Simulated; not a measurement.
# Si with one N guest: a line through a two-coordinate scan

Aim: follow the energy of Si with one N guest (9 atoms in the cell) along one coordinate, place of N9 along a1, with the other held at place of N9 along a2 = 0.833.

Method: DFT PBE, scalar-relativistic, plane waves, PAW.

53 further runs of the same task are left out: 53 set aside as unsound or not needed.

### 1 The starting structure

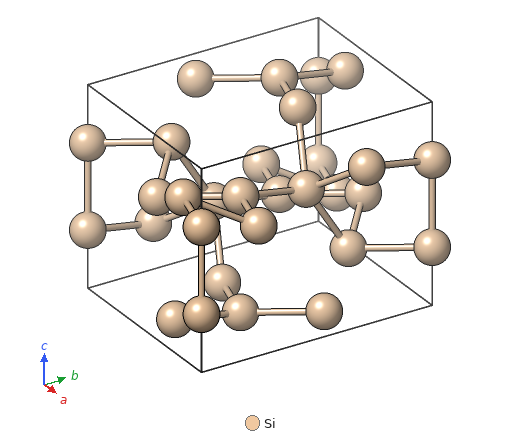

The starting structure, seen slightly off an axis (silicon light orange). The cell drawn here is the conventional one.

Coordinates:

```cif
data_structure
_symmetry_space_group_name_H-M 'P 1'
_symmetry_Int_Tables_number 1
_cell_length_a 5.7697
_cell_length_b 5.7697
_cell_length_c 5.7697
_cell_angle_alpha 109.845
_cell_angle_beta 109.845
_cell_angle_gamma 109.845
_cell_volume 145.78
loop_
_atom_site_label
_atom_site_type_symbol
_atom_site_fract_x
_atom_site_fract_y
_atom_site_fract_z
_atom_site_occupancy
Si1 Si 0.01980 0.71790 0.52168 1
Si2 Si 0.98020 0.28210 0.47832 1
Si3 Si 0.71400 0.71400 0.71400 1
Si4 Si 0.28210 0.47832 0.98020 1
Si5 Si 0.47832 0.98020 0.28210 1
Si6 Si 0.71790 0.52168 0.01980 1
Si7 Si 0.28600 0.28600 0.28600 1
Si8 Si 0.52168 0.01980 0.71790 1
```

It goes back to an entry of the Materials Project, which need not be the stable form.

This cell was relaxed beforehand with the same method: volume 18.22 Å³/atom, gap on the mesh none (metal).

### 2 Plan of the line

Atoms count from 1 in the order of the input.

A guest moved over a lattice plane through the rigid host; the plane is (0 2 1) of the conventional cell, through Si6.

- place of N9 along a1: 12 values from 0.000 to 0.917, periodic
- place of N9 along a2: 12 values from 0.000 to 0.917, periodic

Nothing else is relaxed (host rigid, guest held in the plane). Points are written as (first, second).

The two vectors of the plane (Å): (4.722, 2.726, -3.775); (-4.722, 2.726, -3.775).

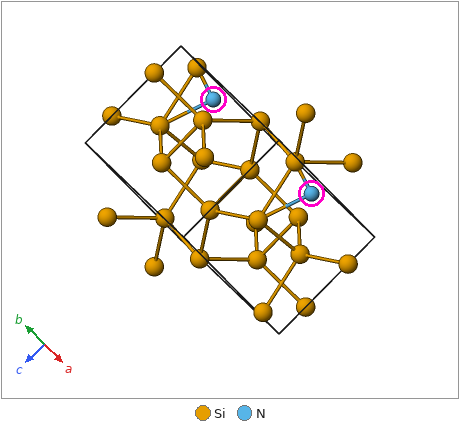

The geometry at (1/12, 10/12) of the map's two axes. Rings mark the moved atoms.

### 3 Grid point (1/12, 10/12) of the map's two axes

Input file input.yaml:

```yaml
crystal:
  lattice:
    - [4.7218258405, 2.7261474201, 1.8874557466]
    - [-4.7218258405, 2.7261474201, 1.8874557466]
    - [0.0, -5.4522948402, 1.8874557466]
  atoms:
    - { symbol: Si, position: [0.0198044603, 0.7179030939, 0.5216794332] }
    - { symbol: Si, position: [0.9801955397, 0.2820969061, 0.4783205668] }
    - { symbol: Si, position: [0.7140043589, 0.7140043589, 0.7140043589] }
    - { symbol: Si, position: [0.2820969061, 0.4783205668, 0.9801955397] }
    - { symbol: Si, position: [0.4783205668, 0.9801955397, 0.2820969061] }
    - { symbol: Si, position: [0.7179030939, 0.5216794332, 0.0198044603] }
    - { symbol: Si, position: [0.2859956411, 0.2859956411, 0.2859956411] }
    - { symbol: Si, position: [0.5216794332, 0.0198044603, 0.7179030939] }
    - { symbol: "N", position: [-0.1154302395, 0.4383460998, -0.8968622063] }
basis:
  ecutwfc: 420
kpoints:
  mp_grid: { grid: [6, 6, 6] }
hamiltonian:
  xc: pbe
  pseudopotentials: { kind: paw, paw: { folder: soft_1 } }
scf:
  occupations: { method: gaussian, width: 0.15 }
output:
  forces: true
  stress: true
  eigenvalues: true
  write_density: true
  write_potential: true
  elf: true
  volumetric_format: npy
```

Launch:

```sh
> dft run input.yaml --threads 4 --pin off --max-ram 8192MiB --backend cpu --events-out ev --progress --plain --runs-dir out
```

Output, shortened:

```text
Warning: RAYON_NUM_THREADS=4 ignored (pool sized by the plan → 4); use --threads N
[...]
Pseudopotentials: kind: paw
Pseudopotential: Si, paw, valence charge 4, recommended cutoff 420 eV (normal), <dir>
Pseudopotential: N, paw, valence charge 5, recommended cutoff 420 eV (normal), <dir>
Functional definition: PBE
[...]
Crystal: 9 atoms, lattice volume = 145.776 Å³
Basis set: ecut = 420 eV, 2875 PW (Γ), exchange–correlation on 80×80×80 points (8 copies of the dense FFT grid, shifted against one another)
Bands: 28, of which v1, the nominal top of the filled ones, is band 19 counted from 1 (18 counted from 0)
Symmetry: 1 space group operations
Space group: P1 (ITA 1), of the structure as read, at distance tolerance 5.3e-5 Å
k-points: 112 of 216 (time reversal used)
[...]
SCF iter   1: F=—  HF=-5462.060290 eV  |F-HF|=—  |Δ(HF+E_count)|=         —  Δρ=8.52e-2  dr2=9.04e0  ethr=3.10e-3  ⟨swp⟩=7.6  Hψ=19553  notcnv=0
[...]
SCF iter   8: F=-5459.425451 eV  HF=-5459.425451 eV  |F-HF|=1.03e-8  |Δ(HF+E_count)|=   4.43e-7  Δρ=6.91e-6  dr2=9.84e-8  ethr=2.70e-10  ⟨swp⟩=15.5  Hψ=28040  notcnv=0
[...]
SCF converged after 8 iterations
Free energy (F): -5459.425451 eV
[...]
E sigma→0 (E₀):  -5459.409725 eV
Entropy (-TS):   -0.031452 eV (-3.495 meV/atom)
Fermi energy:    7.953691 eV
[...]
--- Forces (eV/Å), atoms counted from 1 ---
  atom   1  Si     0.54221890    -0.37625564     0.73683289
  atom   2  Si     0.33901696    -0.45370822     0.18003784
  atom   3  Si    -0.30460345     0.18980558     0.05552700
  atom   4  Si     0.17458327    -0.55912212    -0.16539522
  atom   5  Si    -0.09101051     0.31151100     0.31182386
  atom   6  Si   -43.27901691     9.54619065   -11.47338557
  atom   7  Si     0.39139924     0.13416868    -0.04280350
  atom   8  Si     0.87595937    -0.32404653    -0.71509302
[...]
--- Stress (GPa, compression-positive) ---
       59.561725     -13.795993      17.039543
      -13.795990       6.648086      -3.491022
       17.039540      -3.491022       7.186429
  P = ⅓ Tr σ = 24.4654 GPa (244.654 kbar)
--- Band table (eV; the first three rows and the last of 112) ---
  k-point 0: bands = ["-9.9175", "-3.9428", "-1.3497", "-0.2021", "-0.0476", "0.4909", "0.7631", "1.1404", "1.4467", "2.1352", "2.5854", "3.6404", "3.7186", "4.8578", "5.4533", "5.7172", "6.6790", "7.9105", "8.4974", "9.1332", "9.9889", "10.8681", "11.1876", "12.1007", "12.3578", [...]
[...]
```

Run time: 17 s. Hardware: 4 threads of Arm Neoverse V1, shared host; peak memory 0.64 GiB.

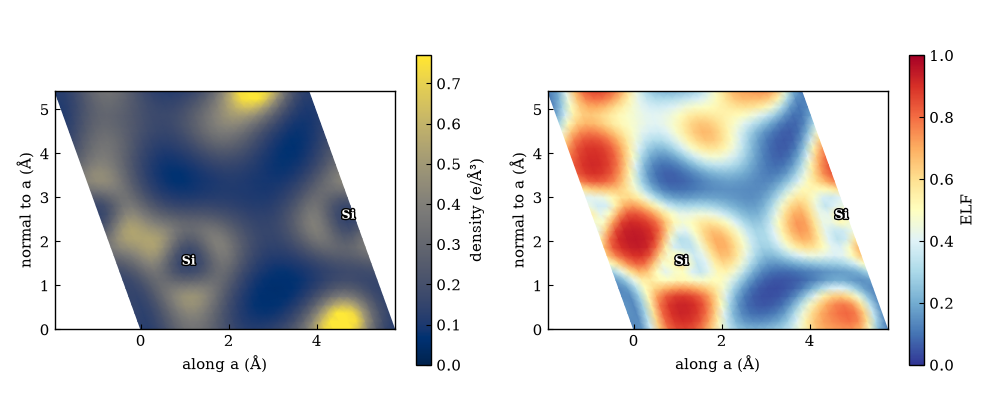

Density (left) and ELF (right) in a lattice plane of the grid's cell (edges 5.77 and 5.77 Å, at 0.282 of the third edge), which holds Si. Only atoms in the plane are labelled; the density scale stops at 0.77 e/Å³. Both are smooth fields of the valence electrons: close to the nuclei they are not physical.

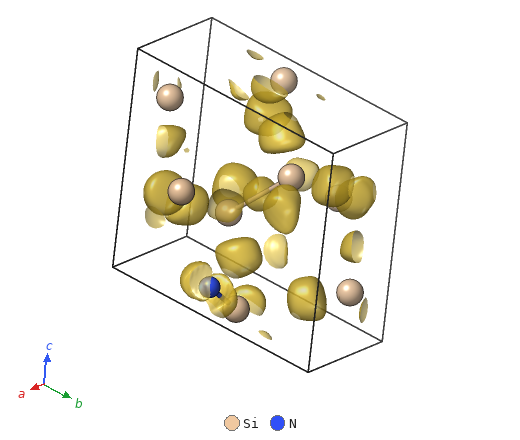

Surface of ELF = 0.84, drawn in one cell.

Maxima of ELF outside the ion cores: 0.95 on the Si–Si line, 1.1 Å from Si; 0.90 between the atoms, 0.7 Å from N; 0.90 beside N, off the lines to its neighbours, 0.7 Å from N.

### 4 Variant: ecutwfc left out

Edit input.yaml of step 3 so:

```diff
@@ -15,4 +15,2 @@
     - { symbol: "N", position: [-0.1154302395, 0.4383460998, -0.8968622063] }
-basis:
-  ecutwfc: 420
 kpoints:
@@ -26,7 +24,3 @@
   forces: true
+  eigenvalues: true
   stress: true
-  eigenvalues: true
-  write_density: true
-  write_potential: true
-  elf: true
-  volumetric_format: npy
```

Launch:

```sh
> dft run input.yaml --threads 4 --pin off --max-ram 8192MiB --backend cpu --events-out ev --progress --plain --runs-dir out
```

Output, shortened:

```text
Warning: RAYON_NUM_THREADS=4 ignored (pool sized by the plan → 4); use --threads N
[...]
Pseudopotentials: kind: paw
Pseudopotential: Si, paw, valence charge 4, recommended cutoff 420 eV (normal), <dir>
Pseudopotential: N, paw, valence charge 5, recommended cutoff 420 eV (normal), <dir>
Functional definition: PBE
[...]
Crystal: 9 atoms, lattice volume = 145.776 Å³
Basis set: ecut = 420 eV, 2875 PW (Γ), exchange–correlation on 80×80×80 points (8 copies of the dense FFT grid, shifted against one another)
Bands: 28, of which v1, the nominal top of the filled ones, is band 19 counted from 1 (18 counted from 0)
Symmetry: 1 space group operations
Space group: P1 (ITA 1), of the structure as read, at distance tolerance 5.3e-5 Å
k-points: 112 of 216 (time reversal used)
[...]
SCF iter   1: F=—  HF=-5462.060290 eV  |F-HF|=—  |Δ(HF+E_count)|=         —  Δρ=8.52e-2  dr2=9.04e0  ethr=3.10e-3  ⟨swp⟩=7.6  Hψ=19553  notcnv=0
[...]
SCF converged after 8 iterations
Free energy (F): -5459.425451 eV
[...]
E sigma→0 (E₀):  -5459.409725 eV
Entropy (-TS):   -0.031452 eV (-3.495 meV/atom)
Fermi energy:    7.953691 eV
[...]
--- Forces (eV/Å), atoms counted from 1 ---
  atom   1  Si     0.54221867    -0.37625555     0.73683294
  atom   2  Si     0.33901723    -0.45370814     0.18003808
  atom   3  Si    -0.30460375     0.18980577     0.05552659
  atom   4  Si     0.17458366    -0.55912200    -0.16539503
  atom   5  Si    -0.09101024     0.31151086     0.31182401
  atom   6  Si   -43.27901762     9.54619026   -11.47338583
  atom   7  Si     0.39139908     0.13416866    -0.04280316
  atom   8  Si     0.87595931    -0.32404657    -0.71509339
[...]
--- Stress (GPa, compression-positive) ---
       59.561725     -13.795993      17.039543
      -13.795990       6.648087      -3.491021
       17.039540      -3.491021       7.186429
  P = ⅓ Tr σ = 24.4654 GPa (244.654 kbar)
--- Band table (eV; the first three rows and the last of 112) ---
[... band rows left out ...]
[...]
```

Wall time 13 s (4 threads of Arm Neoverse V1, shared host); peak memory 0.62 GiB.

```csv
run,ending,energy change,pressure (GPa),gap (eV),force (eV/Å),cycles,time
step 3,converged,0,24.5,0.00,45.78,8,17 s
variant,converged,0.0 meV/atom,24.5,0.00,45.78,8,13 s
```

The changed keys (ecutwfc) make no visible difference here (energy 0.0 meV/atom).

### 5 Grid point (2/12, 10/12) of the map's two axes

Edit input.yaml of step 3 so:

```diff
@@ -14,3 +14,3 @@
     - { symbol: Si, position: [0.5216794332, 0.0198044603, 0.7179030939] }
-    - { symbol: "N", position: [-0.1154302395, 0.4383460998, -0.8968622063] }
+    - { symbol: "N", position: [-0.1154302395, 0.3550127665, -0.9801955397] }
 basis:
@@ -28,5 +28 @@
   eigenvalues: true
-  write_density: true
-  write_potential: true
-  elf: true
-  volumetric_format: npy
```

Launch:

```sh
> dft run input.yaml --threads 4 --pin off --max-ram 8192MiB --backend cpu --events-out ev --progress --plain --runs-dir out
```

Output, shortened:

```text
[...]
SCF converged after 8 iterations
Free energy (F): -5466.603382 eV
[...]
E sigma→0 (E₀):  -5466.584323 eV
Entropy (-TS):   -0.038119 eV (-4.235 meV/atom)
Fermi energy:    7.749465 eV
[...]
--- Forces (eV/Å), atoms counted from 1 ---
  atom   1  Si    -0.91836057    -0.90560496     0.63993060
  atom   2  Si     0.37777700     0.12148126     0.08410340
  atom   3  Si    -0.09195076    -0.12159774    -0.12278331
  atom   4  Si    -0.66916479    -0.98156490    -0.83926684
  atom   5  Si     0.00953451     0.31688485     0.16879506
  atom   6  Si    -5.91025234     0.92136402     1.86797003
  atom   7  Si     0.52066594    -0.19178733     0.06052188
  atom   8  Si     1.64722785     0.24634240     0.39814461
[...]
--- Stress (GPa, compression-positive) ---
       14.601622      -1.227022      -3.404509
       -1.227023       3.428417      -2.862624
       -3.404508      -2.862624       2.310843
  P = ⅓ Tr σ = 6.7803 GPa (67.803 kbar)
--- Band table (eV; the first three rows and the last of 112) ---
  k-point 0: bands = ["-8.9021", "-3.7941", "-0.7904", "-0.5247", "-0.0676", "0.3633", "0.9811", "1.0581", "1.5209", "2.3293", "2.6269", "3.5698", "3.7687", "5.3404", "5.7961", "6.3470", "6.6302", "6.8970", "8.4892", "9.2218", "10.5479", "10.8662", "11.1818", "12.2972", "12.6080", [...]
[...]
```

Wall time 12 s (4 threads of Arm Neoverse V1, shared host); peak memory 0.62 GiB.

### 6 Point (3/12, 10/12) of the map's two axes

Edit input.yaml of step 5 so:

```diff
@@ -14,3 +14,3 @@
     - { symbol: Si, position: [0.5216794332, 0.0198044603, 0.7179030939] }
-    - { symbol: "N", position: [-0.1154302395, 0.3550127665, -0.9801955397] }
+    - { symbol: "N", position: [-0.1154302395, 0.2716794332, -1.063528873] }
 basis:
@@ -28 +28,5 @@
   eigenvalues: true
+  write_density: true
+  write_potential: true
+  elf: true
+  volumetric_format: npy
```

Launch:

```sh
> dft run input.yaml --threads 4 --pin off --max-ram 8192MiB --backend cpu --events-out ev --progress --plain --runs-dir out
```

Output, shortened:

```text
[...]
SCF converged after 8 iterations
Free energy (F): -5466.705805 eV
[...]
E sigma→0 (E₀):  -5466.683839 eV
Entropy (-TS):   -0.043931 eV (-4.881 meV/atom)
Fermi energy:    7.806751 eV
[...]
--- Forces (eV/Å), atoms counted from 1 ---
  atom   1  Si    -0.66342882    -0.47908037     0.08330489
  atom   2  Si     0.43461843     0.33019718     0.19613272
  atom   3  Si     0.29085829    -0.32242794    -0.40173429
  atom   4  Si    -0.91328443    -0.87243365    -1.37448019
  atom   5  Si     0.04436105     0.30350896    -0.30818332
  atom   6  Si     1.34392198     0.88395782     1.25342097
  atom   7  Si     0.32420168    -0.24845356    -0.24358560
  atom   8  Si     1.02462174     0.02981375    -1.55110686
[...]
--- Stress (GPa, compression-positive) ---
        0.161335      -0.682298      -2.339924
       -0.682298       3.236254      -1.649533
       -2.339925      -1.649533       7.265135
  P = ⅓ Tr σ = 3.5542 GPa (35.542 kbar)
--- Band table (eV; the first three rows and the last of 112) ---
  k-point 0: bands = ["-8.3151", "-3.6701", "-1.3214", "-0.3649", "0.0843", "0.2561", "0.9610", "1.2906", "1.6200", "2.3639", "2.8205", "3.3727", "3.6597", "5.2043", "5.8626", "6.4745", "6.8584", "7.2236", "8.5778", "9.1325", "10.1323", "10.7978", "11.3039", "12.1829", "12.3688", [...]
[...]
```

Run time: 16 s. Hardware: 4 threads of Arm Neoverse V1, shared host; peak memory 0.64 GiB.

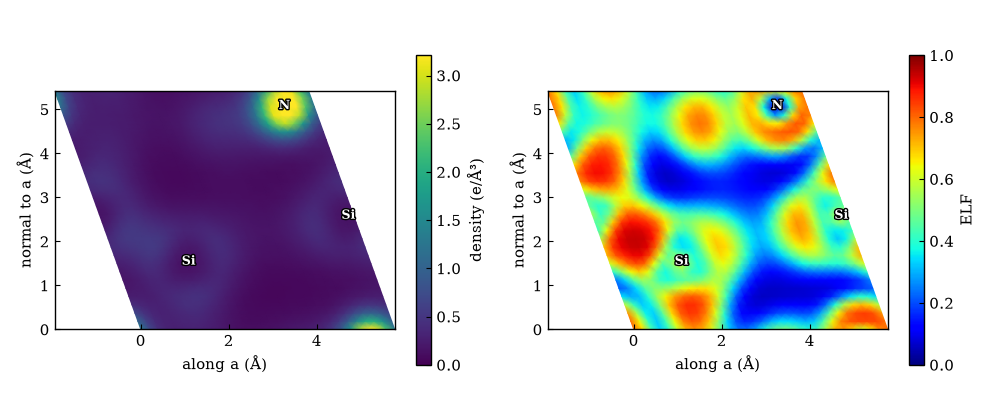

Density (left) and ELF (right) in a lattice plane of the grid's cell (edges 5.77 and 5.77 Å, at 0.272 of the third edge), which holds Si and N. Only atoms in the plane are labelled; the density scale stops at 3.21 e/Å³. Both are smooth fields of the valence electrons: close to the nuclei they are not physical.

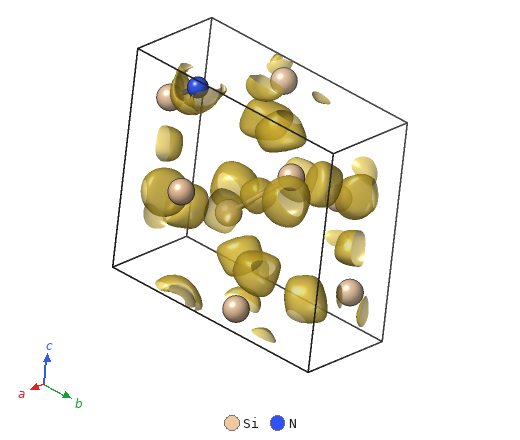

Surface of ELF = 0.81, drawn in one cell.

Maxima of ELF outside the ion cores: 0.95 on the Si–Si line, 1.1 Å from Si; 0.87 on the N–Si line, 0.7 Å from N; 0.85 beside N, off the lines to its neighbours, 0.6 Å from N.

### 7 Point (5/12, 10/12) of the map's two axes

Edit input.yaml of step 6 so:

```diff
@@ -14,3 +14,3 @@
     - { symbol: Si, position: [0.5216794332, 0.0198044603, 0.7179030939] }
-    - { symbol: "N", position: [-0.1154302395, 0.2716794332, -1.063528873] }
+    - { symbol: "N", position: [-0.1154302395, 0.1050127665, -1.2301955397] }
 basis:
```

Launch:

```sh
> dft run input.yaml --threads 4 --pin off --max-ram 8192MiB --backend cpu --events-out ev --progress --plain --runs-dir out
```

Output, shortened:

```text
Warning: RAYON_NUM_THREADS=4 ignored (pool sized by the plan → 4); use --threads N
[...]
Pseudopotentials: kind: paw
Pseudopotential: Si, paw, valence charge 4, recommended cutoff 420 eV (normal), <dir>
Pseudopotential: N, paw, valence charge 5, recommended cutoff 420 eV (normal), <dir>
Functional definition: PBE
[...]
Crystal: 9 atoms, lattice volume = 145.776 Å³
Basis set: ecut = 420 eV, 2875 PW (Γ), exchange–correlation on 80×80×80 points (8 copies of the dense FFT grid, shifted against one another)
Bands: 28, of which v1, the nominal top of the filled ones, is band 19 counted from 1 (18 counted from 0)
Symmetry: 1 space group operations
Space group: P1 (ITA 1), of the structure as read, at distance tolerance 5.3e-5 Å
k-points: 112 of 216 (time reversal used)
[...]
SCF iter   1: F=—  HF=-5467.147917 eV  |F-HF|=—  |Δ(HF+E_count)|=         —  Δρ=4.95e-2  dr2=5.21e0  ethr=3.10e-3  ⟨swp⟩=7.4  Hψ=19293  notcnv=0
[...]
SCF converged after 7 iterations
Free energy (F): -5466.048924 eV
[...]
E sigma→0 (E₀):  -5466.028491 eV
Entropy (-TS):   -0.040867 eV (-4.541 meV/atom)
Fermi energy:    7.992113 eV
[...]
--- Forces (eV/Å), atoms counted from 1 ---
  atom   1  Si     0.25699595    -0.09004594    -0.55154915
  atom   2  Si     0.32439965     0.25187294    -0.16217923
  atom   3  Si     0.65071162     0.45324427     0.85319149
  atom   4  Si    -0.28342401    -0.29611277    -0.40812163
  atom   5  Si    -0.53352685     0.56931971    -0.51554117
  atom   6  Si    -0.25706444    -0.29281066     0.03304187
  atom   7  Si     0.11530143    -0.14514314    -0.13939154
  atom   8  Si    -0.82310977     0.41470671     0.93005539
[...]
--- Stress (GPa, compression-positive) ---
        9.446905       0.814229      -0.436096
        0.814230      -0.819305      -4.568455
       -0.436097      -4.568455       0.531517
  P = ⅓ Tr σ = 3.0530 GPa (30.530 kbar)
--- Band table (eV; the first three rows and the last of 112) ---
[... band rows left out ...]
[...]
```

It took 15 s on 4 threads of Arm Neoverse V1, shared host; peak memory 0.64 GiB.

### 8 The run at (6/12, 10/12) of the map's two axes

Edit input.yaml of step 7 so:

```diff
@@ -14,3 +14,3 @@
     - { symbol: Si, position: [0.5216794332, 0.0198044603, 0.7179030939] }
-    - { symbol: "N", position: [-0.1154302395, 0.1050127665, -1.2301955397] }
+    - { symbol: "N", position: [-0.1154302395, 0.0216794332, -1.313528873] }
 basis:
@@ -28,5 +28 @@
   eigenvalues: true
-  write_density: true
-  write_potential: true
-  elf: true
-  volumetric_format: npy
```

Launch:

```sh
> dft run input.yaml --threads 4 --pin off --max-ram 8192MiB --backend cpu --events-out ev --progress --plain --runs-dir out
```

Output, shortened:

```text
[...]
SCF converged after 7 iterations
Free energy (F): -5466.040209 eV
[...]
E sigma→0 (E₀):  -5466.022170 eV
Entropy (-TS):   -0.036078 eV (-4.009 meV/atom)
Fermi energy:    7.999612 eV
[...]
--- Forces (eV/Å), atoms counted from 1 ---
  atom   1  Si    -1.05165326     0.79838661     0.15178266
  atom   2  Si     0.12526068    -0.59192236    -0.18586716
  atom   3  Si     0.01696203    -1.29349990    -0.50479799
  atom   4  Si    -0.10540557    -0.19306310    -0.27019025
  atom   5  Si    -0.36755504     0.35720227    -0.11859488
  atom   6  Si     0.25953459     0.01580475     0.23451348
  atom   7  Si    -0.16390164     0.27784654     0.31013348
  atom   8  Si    -0.10142413     0.07609029     0.32037020
[...]
--- Stress (GPa, compression-positive) ---
        3.182723      -1.477834       1.450113
       -1.477834       3.419951      -0.442739
        1.450113      -0.442739       2.973262
  P = ⅓ Tr σ = 3.1920 GPa (31.920 kbar)
--- Band table (eV; the first three rows and the last of 112) ---
  k-point 0: bands = ["-8.3382", "-3.5771", "-1.2447", "-0.6723", "0.0178", "0.1429", "1.0025", "1.3927", "1.8054", "2.5392", "2.7448", "3.2555", "3.7815", "5.0973", "5.7755", "6.5810", "7.1167", "7.4501", "8.3534", "9.1093", "10.1809", "10.7527", "11.2497", "12.1158", "12.4559", [...]
[...]
```

Wall time 12 s (4 threads of Arm Neoverse V1, shared host); peak memory 0.62 GiB.

### 9 Point (7/12, 10/12) of the map's two axes

Edit input.yaml of step 8 so:

```diff
@@ -14,3 +14,3 @@
     - { symbol: Si, position: [0.5216794332, 0.0198044603, 0.7179030939] }
-    - { symbol: "N", position: [-0.1154302395, 0.0216794332, -1.313528873] }
+    - { symbol: "N", position: [-0.1154302395, -0.0616539002, -1.3968622063] }
 basis:
```

Launch:

```sh
> dft run input.yaml --threads 4 --pin off --max-ram 8192MiB --backend cpu --events-out ev --progress --plain --runs-dir out
```

Output, shortened:

```text
Warning: RAYON_NUM_THREADS=4 ignored (pool sized by the plan → 4); use --threads N
[...]
Pseudopotentials: kind: paw
Pseudopotential: Si, paw, valence charge 4, recommended cutoff 420 eV (normal), <dir>
Pseudopotential: N, paw, valence charge 5, recommended cutoff 420 eV (normal), <dir>
Functional definition: PBE
[...]
Crystal: 9 atoms, lattice volume = 145.776 Å³
Basis set: ecut = 420 eV, 2875 PW (Γ), exchange–correlation on 80×80×80 points (8 copies of the dense FFT grid, shifted against one another)
Bands: 28, of which v1, the nominal top of the filled ones, is band 19 counted from 1 (18 counted from 0)
Symmetry: 1 space group operations
Space group: P1 (ITA 1), of the structure as read, at distance tolerance 5.3e-5 Å
k-points: 112 of 216 (time reversal used)
[...]
SCF iter   1: F=—  HF=-5467.723228 eV  |F-HF|=—  |Δ(HF+E_count)|=         —  Δρ=4.63e-2  dr2=3.48e0  ethr=3.10e-3  ⟨swp⟩=7.5  Hψ=19404  notcnv=0
[...]
SCF converged after 8 iterations
Free energy (F): -5466.890624 eV
[...]
E sigma→0 (E₀):  -5466.872143 eV
Entropy (-TS):   -0.036961 eV (-4.107 meV/atom)
Fermi energy:    7.815960 eV
[...]
--- Forces (eV/Å), atoms counted from 1 ---
  atom   1  Si     0.88077833     2.08918945     0.11702340
  atom   2  Si    -0.04925258    -0.90509605    -0.08258797
  atom   3  Si    -1.41072494    -1.03172114    -0.43110583
  atom   4  Si    -0.30468162     0.05740001     0.05138938
  atom   5  Si    -0.13425952     0.10580788    -0.17521776
  atom   6  Si     0.78422856     0.16733096    -0.14394458
  atom   7  Si    -0.17599563     0.14503495     0.07369496
  atom   8  Si    -0.30711518    -0.48493000    -0.03968573
[...]
--- Stress (GPa, compression-positive) ---
        7.434088       3.736664       0.085924
        3.736664       3.383053      -0.980204
        0.085924      -0.980204       4.270509
  P = ⅓ Tr σ = 5.0292 GPa (50.292 kbar)
--- Band table (eV; the first three rows and the last of 112) ---
[... band rows left out ...]
[...]
```

It took 12 s on 4 threads of Arm Neoverse V1, shared host; peak memory 0.62 GiB.

(Continued in part 2 of 2.)
